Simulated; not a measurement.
Geometry relaxation, with input and output: LaTe$_{3}$ (part 1 of 2)

System: LaTe$_{3}$ (8 atoms in the cell).
Method: DFT BLYP, scalar-relativistic, plane waves, PAW, no spin polarisation.

The structure derives from a Materials Project entry. It belongs to a series of runs on one base structure; here: volume × 0.98.

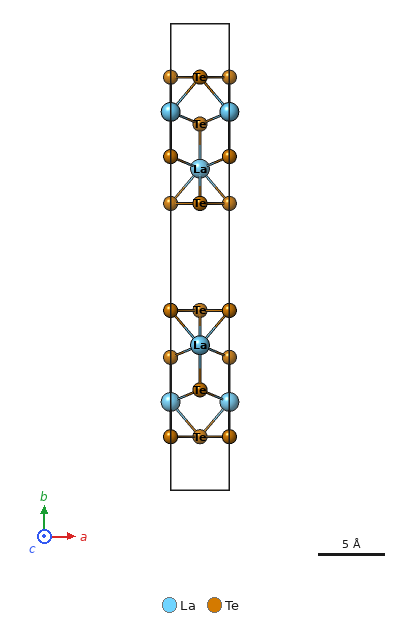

Figure 1. The structure as given in the input (ball-and-stick view of the cell 2 times as large as that of the calculation, set on its symmetry axes, along the c axis). An atom can appear more than once, as a periodic image.

**Input file**
```yaml
crystal:
  lattice:
    - [2.2526187348, -17.8807707587, 0.0]
    - [2.2526187348, 17.8807707587, 0.0]
    - [0.0, 0.0, 4.5052239172]
  atoms:
    - { symbol: La, position: [0.1891580704, 0.8108419296, 0.75] }
    - { symbol: La, position: [0.8108419296, 0.1891580704, 0.25] }
    - { symbol: Te, position: [0.8853109241, 0.1146890759, 0.75] }
    - { symbol: Te, position: [0.1146890759, 0.8853109241, 0.25] }
    - { symbol: Te, position: [0.6146886318, 0.3853113682, 0.75] }
    - { symbol: Te, position: [0.3853113682, 0.6146886318, 0.25] }
    - { symbol: Te, position: [0.2847995581, 0.7152004419, 0.75] }
    - { symbol: Te, position: [0.7152004419, 0.2847995581, 0.25] }
basis:
  ecutwfc: 420
  ecutrho_ratio: 4
kpoints:
  mp_grid: { grid: [6, 6, 6] }
hamiltonian:
  xc: blyp
scf:
  occupations: { method: gaussian, width: 0.05 }
output:
  forces: true
  stress: true
  eigenvalues: true
relax:
  f_tol: 0.01
  max_steps: 40
  cell: { stress_tol: 0.1, fix: [volume] }
```

Machine: 8 threads of Arm Neoverse V1, 24 GiB of memory available, shared host.

Run as:
```bash
dft run input.yaml --threads 8 --pin off --max-ram 12288MiB --backend cpu --events-out ev --progress --plain --runs-dir out
```

**What the program printed**
```
basis.fft_grid_basis auto: the FFT boxes are laid along the combinations [[1, 1, 0], [0, 1, 0], [0, 0, 1]] of the cell's own vectors, 4.505, 18.022 and 4.505 Å long. The dense box has 32×125×32 points. Along the cell's own vectors, as sized, it would have 125×125×32, 3.91 times as many. Of the 8 symmetry operations that the crystal satisfies within crystal.symmetry.tolerance (time reversal apart; of a slab, those that keep its plane) the dense box along the cell's own vectors carries 8, and the one as laid loses 4 of those. basis.fft_grid_basis: typed keeps the cell's own vectors: state it where this run's energies or levels are differenced outside the engine with another run's, or held beside a run that keeps those vectors.
Engine: dft, aarch64-unknown-linux-gnu
Pseudopotentials: kind: paw
Pseudopotential: La, paw, valence charge 11, recommended cutoff 420 eV (normal), La.paw
Pseudopotential: Te, paw, valence charge 16, recommended cutoff 420 eV (normal), Te.paw
Functional definition: BLYP
  parameter beta = 0.0042
  parameter a = 0.04918
  parameter b = 0.132
  parameter c = 0.2533
  parameter d = 0.349
  exchange = b88_x(beta = beta)
  correlation = lyp_c(a = a, b = b, c = c, d = d)
Crystal: 8 atoms, lattice volume = 362.928 Å³
Basis set: ecut = 420 eV, 7131 PW (Γ), FFT grids on a1+a2, a2, a3, exchange–correlation on 64×250×64 points (8 copies of the dense FFT grid, shifted against one another)
Bands: 71, of which v1, the nominal top of the filled ones, is band 59 counted from 1 (58 counted from 0)
Symmetry: 8 space group operations
Space group: Cmcm (ITA 63), of the structure as read, at distance tolerance 7.1e-5 Å
k-points: 52 of 216
Non-local potential: La, projectors of the file, l = 0: 3, l = 1: 2, l = 2: 2, l = 3: 3
Non-local potential: Te, projectors of the file, l = 0: 2, l = 1: 2, l = 2: 2, l = 3: 2
PAW form: soft (Blöchl's): semilocal exchange-correlation on the pseudo side does not see the compensation charge
PAW frozen core: La, regenerated for the run's functional, and the local potential with it (the file was generated under x = pbe(κ = 0.804, μ = 0.2195149727645171), c = pbe(β = 0.06672455060314922))
PAW frozen core: Te, regenerated for the run's functional, and the local potential with it (the file was generated under x = pbe(κ = 0.804, μ = 0.2195149727645171), c = pbe(β = 0.06672455060314922))
PAW one-centre angular grid: La, 590 points (default); XC on 64 Gauss nodes
PAW one-centre angular grid: Te, 590 points (default); XC on 64 Gauss nodes
Initial density: superposition of atomic densities (neutral atoms: chi_scale 0, normalization atom), corrected by the library's trained network
Initial wavefunctions: pseudopotential atomic-orbital guess
Functional: x = b88, c = lyp
SCF iter   1: F=—  HF=-54529.720196 eV  |F-HF|=—  |Δ(HF+E_count)|=         —  Δρ=5.49e-3  dr2=2.22e-1  ethr=1.77e-3  ⟨swp⟩=7.1  Hψ=13154  notcnv=0
preconditioner: auto → LDOS  [insulator: Δε(μ)=0.221 eV  Ē_g=8.914 eV  σ=0.050 eV  W_gap=0.58  n_scr=78 (ndim 8)  ℏωp=14.3 eV  f_vac=0.257  D(μ)=6.75/eV (n_scr^D=36)  ε∞_Penn≈3.6  β→1.0]
SCF iter   2: F=—  HF=-54529.689795 eV  |F-HF|=—  |Δ(HF+E_count)|=   3.04e-2  Δρ=2.20e-3  dr2=7.69e-2  ethr=1.88e-4  ⟨swp⟩=3.2  Hψ=6344  notcnv=0  defer=224
SCF iter   3: F=—  HF=-54529.678970 eV  |F-HF|=—  |Δ(HF+E_count)|=   1.08e-2  Δρ=8.50e-4  dr2=9.88e-3  ethr=6.52e-5  ⟨swp⟩=3.9  Hψ=6470  notcnv=0  defer=224
SCF iter   4: F=—  HF=-54529.677382 eV  |F-HF|=—  |Δ(HF+E_count)|=   1.59e-3  Δρ=3.39e-4  dr2=5.97e-4  ethr=8.37e-6  ⟨swp⟩=3.0  Hψ=6493  notcnv=0  defer=224
SCF iter   5: F=—  HF=-54529.677249 eV  |F-HF|=—  |Δ(HF+E_count)|=   1.33e-4  Δρ=8.23e-5  dr2=4.89e-5  ethr=5.06e-7  ⟨swp⟩=2.0  Hψ=6128  notcnv=0  defer=224
SCF iter   6: F=—  HF=-54529.677262 eV  |F-HF|=—  |Δ(HF+E_count)|=   1.26e-5  Δρ=2.64e-5  dr2=3.45e-6  ethr=4.14e-8  ⟨swp⟩=2.0  Hψ=5728  notcnv=0  defer=224
SCF iter   7: F=—  HF=-54529.677263 eV  |F-HF|=—  |Δ(HF+E_count)|=   1.66e-6  Δρ=8.24e-6  dr2=2.77e-7  ethr=2.92e-9  ⟨swp⟩=2.0  Hψ=5504  notcnv=0  defer=224
SCF iter   8: F=-54529.677264 eV  HF=-54529.677264 eV  |F-HF|=6.25e-8  |Δ(HF+E_count)|=   3.18e-7  Δρ=3.05e-6  dr2=9.79e-8  ethr=8.47e-11  ⟨swp⟩=12.2  Hψ=17589  notcnv=0
SCF 1 converged in 8 iterations: F = -54529.677264 eV  dr2 = 9.79e-8
  greatest PAW one-centre occupation: 0.999 electrons in one spin orbital (limit 2), on the Te atom at site 3 (counted from 0), in its partial waves of l = 2
relax step   1: F+E_penalty+E_count = -54529.67726362 eV  Δ(F+E_penalty+E_count) = +0.000e0 eV  max|allowed force component| = 8.938e-2 eV/Å  Δτ_max = 0.0000 Å  P = +0.911 GPa  Ω = 362.928 Å³  fix = [volume]  reactions: volume +0.911 GPa  (8 SCF iters, dr2 threshold 1.00e-7 eV, accepted)
Basis set: ecut = 420 eV, 7123 PW (Γ), FFT grids on a1+a2, a2, a3, exchange–correlation on 64×250×64 points (8 copies of the dense FFT grid, shifted against one another)
Initial density: handed on by an earlier stage of this run
Initial wavefunctions: those handed on with the density
iter 1 solved again at ethr=2.39e-4 eV; its pass at ethr=3.10e-3 eV (dr2=2.82e-1 eV) is discarded
SCF iter   1: F=—  HF=-54529.771020 eV  |F-HF|=—  |Δ(HF+E_count)|=         —  Δρ=6.59e-3  dr2=2.87e-1  ethr=2.39e-4  ⟨swp⟩=2.5  Hψ=17766  notcnv=0  defer=10
preconditioner: auto → LDOS  [metal: Δε(μ)=0.047 eV  Ē_g=6.171 eV  σ=0.050 eV  W_gap=0.48  n_scr=78 (ndim 8)  ℏωp=12.6 eV  f_vac=0.238  D(μ)=5.32/eV (n_scr^D=26)  β→1.0]
SCF iter   2: F=—  HF=-54529.793661 eV  |F-HF|=—  |Δ(HF+E_count)|=   2.26e-2  Δρ=6.91e-3  dr2=3.76e-1  ethr=2.39e-4  ⟨swp⟩=6.3  Hψ=9838  notcnv=0  defer=54
SCF iter   3: F=—  HF=-54529.699291 eV  |F-HF|=—  |Δ(HF+E_count)|=   9.44e-2  Δρ=7.28e-4  dr2=2.58e-3  ethr=2.39e-4  ⟨swp⟩=4.2  Hψ=8169  notcnv=0  defer=134
SCF iter   4: F=—  HF=-54529.699749 eV  |F-HF|=—  |Δ(HF+E_count)|=   4.58e-4  Δρ=1.92e-4  dr2=3.10e-4  ethr=2.19e-6  ⟨swp⟩=2.1  Hψ=6359  notcnv=0  defer=127
SCF iter   5: F=—  HF=-54529.699750 eV  |F-HF|=—  |Δ(HF+E_count)|=   7.08e-7  Δρ=7.04e-5  dr2=6.95e-5  ethr=2.63e-7  ⟨swp⟩=2.0  Hψ=5583  notcnv=0  defer=127
SCF iter   6: F=—  HF=-54529.699751 eV  |F-HF|=—  |Δ(HF+E_count)|=   9.05e-7  Δρ=2.40e-5  dr2=5.52e-6  ethr=5.89e-8  ⟨swp⟩=2.0  Hψ=5346  notcnv=0  defer=127
SCF iter   7: F=—  HF=-54529.699750 eV  |F-HF|=—  |Δ(HF+E_count)|=   4.10e-7  Δρ=6.81e-6  dr2=5.19e-7  ethr=4.67e-9  ⟨swp⟩=2.0  Hψ=5563  notcnv=0  defer=127
SCF iter   8: F=-54529.699750 eV  HF=-54529.699750 eV  |F-HF|=3.10e-9  |Δ(HF+E_count)|=   4.26e-8  Δρ=1.92e-6  dr2=2.74e-8  ethr=4.23e-10  ⟨swp⟩=21.3  Hψ=21021  notcnv=0
SCF 2 converged in 8 iterations: F = -54529.699750 eV  dr2 = 2.74e-8
relax step   2: F+E_penalty+E_count = -54529.69975036 eV  Δ(F+E_penalty+E_count) = -2.249e-2 eV  max|allowed force component| = 8.386e-2 eV/Å  Δτ_max = 0.1535 Å  P = -0.036 GPa  Ω = 362.928 Å³  energy of the carried Pulay correction = -6.414e-18 eV  fix = [volume]  reactions: volume -0.036 GPa  (8 SCF iters, dr2 threshold 4.99e-7 eV, accepted)
Basis set: ecut = 420 eV, 7139 PW (Γ), FFT grids on a1+a2, a2, a3, exchange–correlation on 64×250×64 points (8 copies of the dense FFT grid, shifted against one another)
iter 1 solved again at ethr=5.57e-6 eV; its pass at ethr=3.10e-3 eV (dr2=6.57e-3 eV) is discarded
SCF iter   1: F=—  HF=-54529.705805 eV  |F-HF|=—  |Δ(HF+E_count)|=         —  Δρ=9.21e-4  dr2=7.51e-3  ethr=5.57e-6  ⟨swp⟩=2.7  Hψ=17133  notcnv=0
preconditioner: auto → LDOS  [insulator: Δε(μ)=0.174 eV  Ē_g=6.121 eV  σ=0.050 eV  W_gap=0.51  n_scr=78 (ndim 8)  ℏωp=12.6 eV  f_vac=0.240  D(μ)=6.50/eV (n_scr^D=36)  ε∞_Penn≈5.3  β→1.0]
SCF iter   2: F=—  HF=-54529.705971 eV  |F-HF|=—  |Δ(HF+E_count)|=   1.66e-4  Δρ=9.41e-4  dr2=7.22e-3  ethr=5.57e-6  ⟨swp⟩=2.8  Hψ=7262  notcnv=0
SCF iter   3: F=—  HF=-54529.704295 eV  |F-HF|=—  |Δ(HF+E_count)|=   1.68e-3  Δρ=1.20e-4  dr2=3.68e-4  ethr=5.57e-6  ⟨swp⟩=2.0  Hψ=6411  notcnv=0
SCF iter   4: F=—  HF=-54529.704276 eV  |F-HF|=—  |Δ(HF+E_count)|=   1.84e-5  Δρ=4.50e-5  dr2=2.81e-5  ethr=3.12e-7  ⟨swp⟩=2.0  Hψ=4345  notcnv=0
SCF iter   5: F=—  HF=-54529.704272 eV  |F-HF|=—  |Δ(HF+E_count)|=   4.66e-6  Δρ=1.76e-5  dr2=2.71e-6  ethr=2.38e-8  ⟨swp⟩=3.0  Hψ=7524  notcnv=0
SCF iter   6: F=-54529.704272 eV  HF=-54529.704272 eV  |F-HF|=6.48e-8  |Δ(HF+E_count)|=   5.40e-8  Δρ=5.36e-6  dr2=1.51e-7  ethr=3.72e-10  ⟨swp⟩=18.2  Hψ=22174  notcnv=0
SCF 3 converged in 6 iterations: F = -54529.704272 eV  dr2 = 1.51e-7
  greatest PAW one-centre occupation: 0.999 electrons in one spin orbital (limit 2), on the Te atom at site 5 (counted from 0), in its partial waves of l = 2
relax step   3: F+E_penalty+E_count = -54529.70427157 eV  Δ(F+E_penalty+E_count) = -4.521e-3 eV  max|allowed force component| = 1.273e-2 eV/Å  Δτ_max = 0.0213 Å  P = +0.006 GPa  Ω = 362.928 Å³  fix = [volume]  reactions: volume +0.006 GPa  (6 SCF iters, dr2 threshold 4.40e-7 eV, accepted)
iter 1 solved again at ethr=1.47e-7 eV; its pass at ethr=3.10e-3 eV (dr2=1.74e-4 eV) is discarded
SCF iter   1: F=—  HF=-54529.704389 eV  |F-HF|=—  |Δ(HF+E_count)|=         —  Δρ=1.48e-4  dr2=1.90e-4  ethr=1.47e-7  ⟨swp⟩=2.4  Hψ=13620  notcnv=0
preconditioner: auto → LDOS  [metal: Δε(μ)=0.026 eV  Ē_g=6.141 eV  σ=0.050 eV  W_gap=0.28  n_scr=78 (ndim 8)  ℏωp=12.6 eV  f_vac=0.240  D(μ)=6.18/eV (n_scr^D=34)  β→1.0]
SCF iter   2: F=—  HF=-54529.704389 eV  |F-HF|=—  |Δ(HF+E_count)|=   6.85e-7  Δρ=1.43e-4  dr2=1.81e-4  ethr=1.47e-7  ⟨swp⟩=2.6  Hψ=7009  notcnv=0
SCF iter   3: F=—  HF=-54529.704349 eV  |F-HF|=—  |Δ(HF+E_count)|=   3.97e-5  Δρ=1.91e-5  dr2=4.88e-6  ethr=1.47e-7  ⟨swp⟩=2.0  Hψ=6768  notcnv=0
SCF iter   4: F=—  HF=-54529.704350 eV  |F-HF|=—  |Δ(HF+E_count)|=   1.54e-6  Δρ=6.23e-6  dr2=6.14e-7  ethr=4.13e-9  ⟨swp⟩=2.1  Hψ=5154  notcnv=0
SCF iter   5: F=—  HF=-54529.704350 eV  |F-HF|=—  |Δ(HF+E_count)|=   1.05e-8  Δρ=2.69e-6  dr2=8.86e-8  ethr=5.21e-10  ⟨swp⟩=2.0  Hψ=5724  notcnv=0
SCF iter   6: F=-54529.704350 eV  HF=-54529.704350 eV  |F-HF|=9.90e-10  |Δ(HF+E_count)|=   5.09e-9  Δρ=8.74e-7  dr2=3.70e-9  ethr=8.58e-12  ⟨swp⟩=11.0  Hψ=21742  notcnv=0
SCF 4 converged in 6 iterations: F = -54529.704350 eV  dr2 = 3.70e-9
relax step   4: F+E_penalty+E_count = -54529.70435047 eV  Δ(F+E_penalty+E_count) = -7.890e-5 eV  max|allowed force component| = 5.508e-3 eV/Å  Δτ_max = 0.0028 Å  P = +0.017 GPa  Ω = 362.928 Å³  energy of the carried Pulay correction = +1.283e-17 eV  fix = [volume]  reactions: volume +0.017 GPa  (6 SCF iters, dr2 threshold 1.01e-8 eV, accepted)
Basis set: ecut = 420 eV, 7139 PW (Γ), FFT grids on a1+a2, a2, a3, exchange–correlation on 64×240×64 points (8 copies of the dense FFT grid, shifted against one another)
Initial wavefunctions: pseudopotential atomic-orbital guess (no wavefunctions were taken with the density)
iter 1 solved again at ethr=2.39e-7 eV; its pass at ethr=3.10e-3 eV (dr2=2.82e-4 eV) is discarded
SCF iter   1: F=—  HF=-54529.700743 eV  |F-HF|=—  |Δ(HF+E_count)|=         —  Δρ=9.57e-5  dr2=2.03e-6  ethr=2.39e-7  ⟨swp⟩=4.5  Hψ=23248  notcnv=0
preconditioner: auto → LDOS  [metal: Δε(μ)=0.027 eV  Ē_g=6.142 eV  σ=0.050 eV  W_gap=0.29  n_scr=78 (ndim 8)  ℏωp=12.6 eV  f_vac=0.240  D(μ)=6.12/eV (n_scr^D=30)  β→1.0]
SCF iter   2: F=—  HF=-54529.704421 eV  |F-HF|=—  |Δ(HF+E_count)|=   3.68e-3  Δρ=8.23e-6  dr2=2.32e-6  ethr=1.72e-9  ⟨swp⟩=4.8  Hψ=8606  notcnv=0
SCF iter   3: F=—  HF=-54529.704419 eV  |F-HF|=—  |Δ(HF+E_count)|=   2.53e-6  Δρ=3.71e-6  dr2=1.44e-7  ethr=1.72e-9  ⟨swp⟩=2.1  Hψ=4479  notcnv=0
SCF iter   4: F=—  HF=-54529.704418 eV  |F-HF|=—  |Δ(HF+E_count)|=   3.56e-7  Δρ=2.18e-6  dr2=7.03e-8  ethr=1.22e-10  ⟨swp⟩=2.9  Hψ=6786  notcnv=0
SCF iter   5: F=—  HF=-54529.704418 eV  |F-HF|=—  |Δ(HF+E_count)|=   1.74e-8  Δρ=5.20e-7  dr2=1.33e-9  ethr=5.95e-11  ⟨swp⟩=2.2  Hψ=6378  notcnv=0
SCF iter   6: F=-54529.704418 eV  HF=-54529.704418 eV  |F-HF|=3.35e-10  |Δ(HF+E_count)|=   1.33e-8  Δρ=9.78e-8  dr2=1.01e-10  ethr=1.00e-12  ⟨swp⟩=8.3  Hψ=16489  notcnv=0
SCF 5 converged in 6 iterations: F = -54529.704418 eV  dr2 = 1.01e-10
relax step   5: F+E_penalty+E_count = -54529.70441848 eV  Δ(F+E_penalty+E_count) = -6.801e-5 eV  max|allowed force component| = 5.480e-3 eV/Å  Δτ_max = 0.0000 Å  P = +0.017 GPa  Ω = 362.928 Å³  fix = [volume]  reactions: volume +0.017 GPa  stress off target by 1.33e-2 GPa on what of the cell is left free  SCF on the basis re-selected at this cell (its energy is not comparable with the rows above)  (6 SCF iters)
```

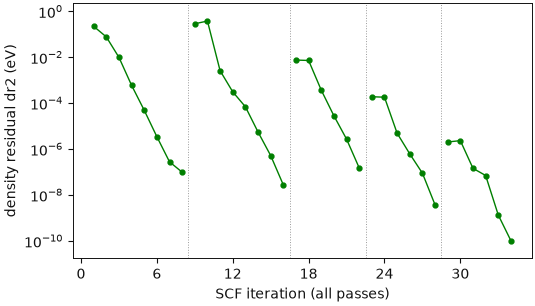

Figure 2. Convergence of the self-consistent field: density residual dr2 against the SCF iteration. The dotted lines part the SCF passes of the relaxation: geometry steps, rejected trials and re-solves on a re-selected basis. The 5 passes take 6 to 8 iterations each, 34 in all.

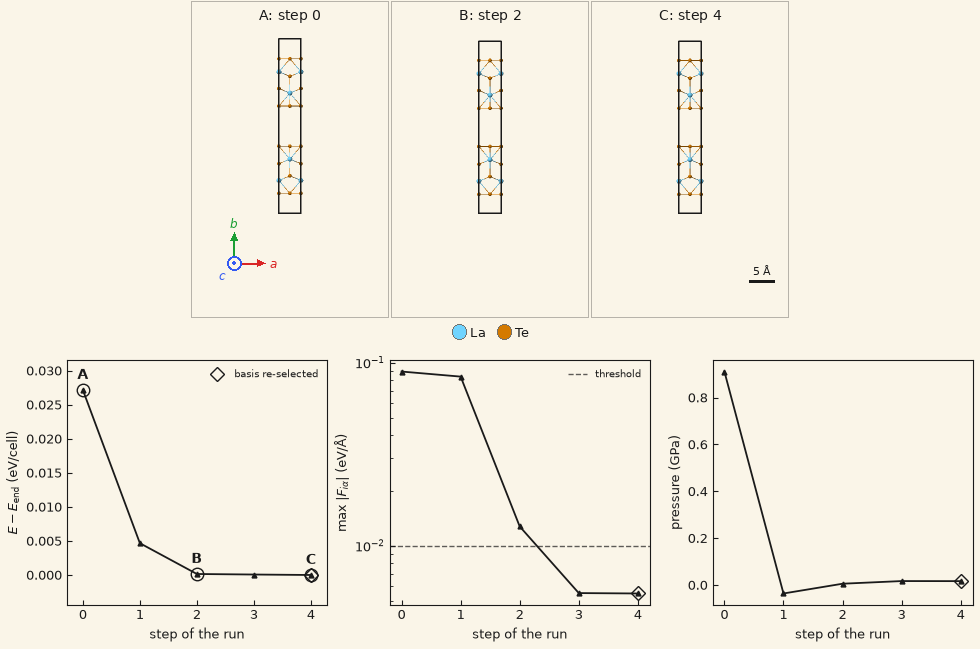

Figure 3. Frames of the relaxation (ball-and-stick view of the cell 2 times as large as that of the calculation, set on its symmetry axes, along the c axis) above the curves, on which the letters mark them (the first geometry is step 0 here and step 1 in the log).

The BLYP fixed-volume relaxation behind this (8 atoms in its input) took 76 s on 8 threads of Arm Neoverse V1. The machine was shared with other jobs. The program was a development build.
